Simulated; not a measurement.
# Run report: YbGa15O24 (charge −1), single-point calculation (part 1 of 5)

YbGa15O24 (defect cell, 40 atoms in the cell, total charge −1), computed with DFT PBE+U, scalar-relativistic, plane waves, PAW, Ueff = 6 eV on Yb f, spin-polarised.

The structure derives from a Materials Project entry. It belongs to a series of runs on one base structure; here: search for the state of the open shells.

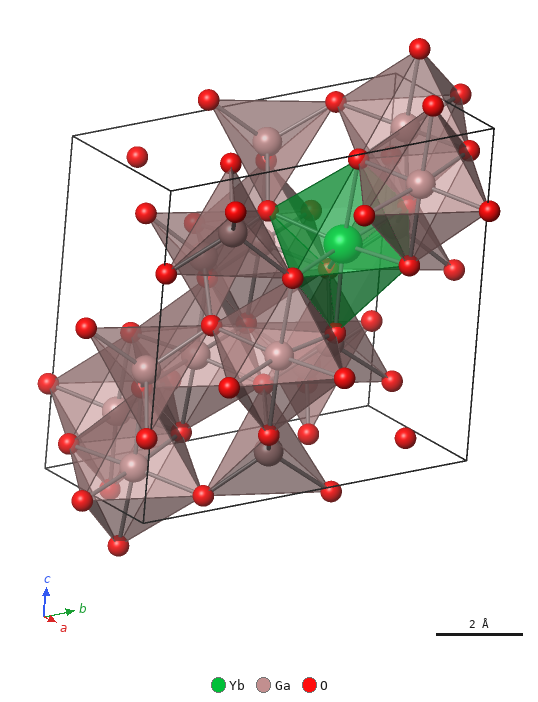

The input geometry (polyhedral view of the cell of the calculation, seen slightly off an axis; polyhedra are completed across the faces of the cell). An atom can appear more than once, as a periodic image.

## Input file
```yaml
crystal:
  lattice:
    - [-4.8290928131, -1.5416333309, -5.7151521872]
    - [-6.2270641294, 4.6248999927, -0.0062291728]
    - [1.3979713164, 6.1665333236, -5.7089230144]
  atoms:
    - { symbol: Yb, position: [0.6317452306, 0.6746403866, 0.652012751], spin: 1.0 }
    - { symbol: Ga, position: [0.9054860517, 0.4139116746, 0.4108152006] }
    - { symbol: Ga, position: [0.1527282337, 0.1611243347, 0.1663245231] }
    - { symbol: Ga, position: [0.3974498459, 0.9163670679, 0.9184426095] }
    - { symbol: Ga, position: [0.6016179013, 0.0855002087, 0.0860112389] }
    - { symbol: Ga, position: [0.8464998043, 0.8339505289, 0.8382546094] }
    - { symbol: Ga, position: [0.1014256546, 0.5853089903, 0.5871598148] }
    - { symbol: Ga, position: [0.3498757657, 0.3311218962, 0.3366912066] }
    - { symbol: Ga, position: [0.4671260905, 0.7113176585, 0.3224787062] }
    - { symbol: Ga, position: [0.7171408751, 0.4666532602, 0.0812700166] }
    - { symbol: Ga, position: [0.9685751127, 0.2157454465, 0.8293985306] }
    - { symbol: Ga, position: [0.205661466, 0.9721885807, 0.5833400596] }
    - { symbol: Ga, position: [0.7907133715, 0.0371433677, 0.4198123997] }
    - { symbol: Ga, position: [0.0344520214, 0.7830786461, 0.1707751085] }
    - { symbol: Ga, position: [0.2731172673, 0.5255801807, 0.9289479379] }
    - { symbol: Ga, position: [0.5284684438, 0.2713797398, 0.6731854058] }
    - { symbol: O, position: [0.4876400873, 0.4762619129, 0.7656286237] }
    - { symbol: O, position: [0.7453393189, 0.245592818, 0.5067380946] }
    - { symbol: O, position: [0.0058971627, 0.9867307048, 0.2581416813] }
    - { symbol: O, position: [0.2472048483, 0.7392243157, 0.0039228874] }
    - { symbol: O, position: [0.7512279877, 0.2621587584, 0.9922011064] }
    - { symbol: O, position: [0.993268048, 0.0094295289, 0.7478190613] }
    - { symbol: O, position: [0.2687090338, 0.7523822891, 0.5027581954] }
    - { symbol: O, position: [0.496248778, 0.5049123939, 0.2393327332] }
    - { symbol: O, position: [0.408599433, 0.9363470369, 0.1530755737] }
    - { symbol: O, position: [0.6558971467, 0.6934318692, 0.9080613189] }
    - { symbol: O, position: [0.9218625829, 0.4313613788, 0.6432091385] }
    - { symbol: O, position: [0.1601248984, 0.1829971155, 0.4001325364] }
    - { symbol: O, position: [0.8531129202, 0.817041505, 0.5972357839] }
    - { symbol: O, position: [0.0930797668, 0.564988886, 0.345246575] }
    - { symbol: O, position: [0.3380291392, 0.3091702145, 0.1060792983] }
    - { symbol: O, position: [0.5889469905, 0.0606339214, 0.8530689178] }
    - { symbol: O, position: [0.0631741048, 0.5944910571, 0.8244386067] }
    - { symbol: O, position: [0.3239628749, 0.3560446932, 0.5601981401] }
    - { symbol: O, position: [0.5774036069, 0.0966391969, 0.3192145279] }
    - { symbol: O, position: [0.8258764218, 0.8585031477, 0.0653465252] }
    - { symbol: O, position: [0.175613225, 0.1524832733, 0.9369766253] }
    - { symbol: O, position: [0.4101388731, 0.9392042806, 0.683595199] }
    - { symbol: O, position: [0.6946341849, 0.6530057851, 0.3990484425] }
    - { symbol: O, position: [0.9326280194, 0.3934995991, 0.1802164065] }
  host:
    lattice:
      - [6.2270641294, -1.5416333309, 0.0062291728]
      - [6.2270641294, 1.5416333309, 0.0062291728]
      - [-1.3979713164, 0.0, 5.7089230144]
    atoms:
      - { symbol: Ga, position: [0.3414968551, 0.3414968551, 0.685823534] }
      - { symbol: Ga, position: [0.6585031449, 0.6585031449, 0.314176466] }
      - { symbol: Ga, position: [0.9100739519, 0.9100739519, 0.2052722452] }
      - { symbol: Ga, position: [0.0899260481, 0.0899260481, 0.7947277548] }
      - { symbol: O, position: [0.5039749286, 0.5039749286, 0.7433111707] }
      - { symbol: O, position: [0.4960250714, 0.4960250714, 0.2566888293] }
      - { symbol: O, position: [0.8263039786, 0.8263039786, 0.4356635101] }
      - { symbol: O, position: [0.1736960214, 0.1736960214, 0.5643364899] }
      - { symbol: O, position: [0.1635085038, 0.1635085038, 0.1092008792] }
      - { symbol: O, position: [0.8364914962, 0.8364914962, 0.8907991208] }
total_charge: -1
basis:
  ecutwfc: 420
  xc_grid: 2
kpoints:
  mp_grid: { grid: [1, 1, 1], shift: [0.0, 0.0, 0.0] }
hamiltonian:
  xc: pbe
  hubbard: { sites: [{ species: Yb, l: f, u_eff: 6.0 }] }
scf:
  occupations: { method: gaussian, width: 0.02 }
output:
  forces: true
  stress: false
  eigenvalues: true
  populations: true
  hubbard: { sites: [{ species: Yb, l: f }] }
magnetization:
  spin_polarized: true
```

Hardware: 8 threads of Arm Neoverse V1, 24 GiB of memory available, shared host.

Launched with:
```bash
dft run input.yaml --threads 8 --pin off --max-ram 16384MiB --backend cpu --events-out ev --progress --plain --runs-dir out
```

## The program's output
```
Yb: projections on atomic orbitals take those of the free atom [Kr 4d10] 4f14 5s2 5p6 5d0 6s2, of charge +0.00 (hamiltonian.pseudopotentials.projection_atoms); the dataset's partial waves leave at most 1.5e-4 of an orbital's norm unspanned inside its sphere
Ga: projections on atomic orbitals take those of the free atom [Ar] 3d10 4s2 4p1, of charge +0.00 (hamiltonian.pseudopotentials.projection_atoms); the dataset's partial waves leave at most 1.1e-6 of an orbital's norm unspanned inside its sphere
O: projections on atomic orbitals take those of the free atom [He] 2s2 2p4, of charge +0.00 (hamiltonian.pseudopotentials.projection_atoms); the dataset's partial waves leave at most 1.9e-8 of an orbital's norm unspanned inside its sphere
Engine: dft, aarch64-unknown-linux-gnu
Pseudopotentials: kind: paw
Pseudopotential: Yb, paw, valence charge 24, recommended cutoff 420 eV (normal), Yb.paw
Pseudopotential: Ga, paw, valence charge 13, recommended cutoff 420 eV (normal), Ga.paw
Pseudopotential: O, paw, valence charge 6, recommended cutoff 420 eV (normal), O.paw
Functional definition: PBE
  parameter kappa = 0.804
  parameter beta = 0.06672455060314922
  exchange = pbe_x(kappa = kappa, mu = beta*pi^2/3)
  correlation = pbe_c(beta = beta)
Crystal: 40 atoms, lattice volume = 438.546 Å³
Basis set: ecut = 420 eV, 8573 PW (Γ), exchange–correlation on 108×108×120 points (8 copies of the dense FFT grid, shifted against one another)
Bands: 223, of which v1, the nominal top of the filled ones, is band 182 counted from 1 (181 counted from 0)
Symmetry: 1 space group operations
Space group: P1 (ITA 1), of the structure as read, at distance tolerance 7.6e-5 Å
Magnetic group: BNS 1.1 (UNI 1), of the structure as read, at distance tolerance 7.6e-5 Å
k-points: 1
Non-local potential: Yb, projectors of the file, l = 0: 3, l = 1: 2, l = 2: 2, l = 3: 3
Non-local potential: Ga, projectors of the file, l = 0: 2, l = 1: 2, l = 2: 3, l = 3: 1
Non-local potential: O, projectors of the file, l = 0: 2, l = 1: 2, l = 2: 1
PAW form: soft (Blöchl's): semilocal exchange-correlation on the pseudo side does not see the compensation charge
PAW one-centre angular grid: Yb, 590 points (default); XC on 64 Gauss nodes
PAW one-centre angular grid: Ga, 590 points (default); XC on 64 Gauss nodes
PAW one-centre angular grid: O, 110 points (default); XC on 64 Gauss nodes
Initial density: superposition of atomic densities (chi_scale 0.1, normalization cell, long waves kept (reshape's long-wave potential 0.49 eV rms))
Starting moments: Σ|m| = 1 μB on 1 of 40 sites
Initial wavefunctions: pseudopotential atomic-orbital guess
Functional: x = pbe(κ = 0.804, μ = 0.2195149727645171), c = pbe(β = 0.06672455060314922)
```
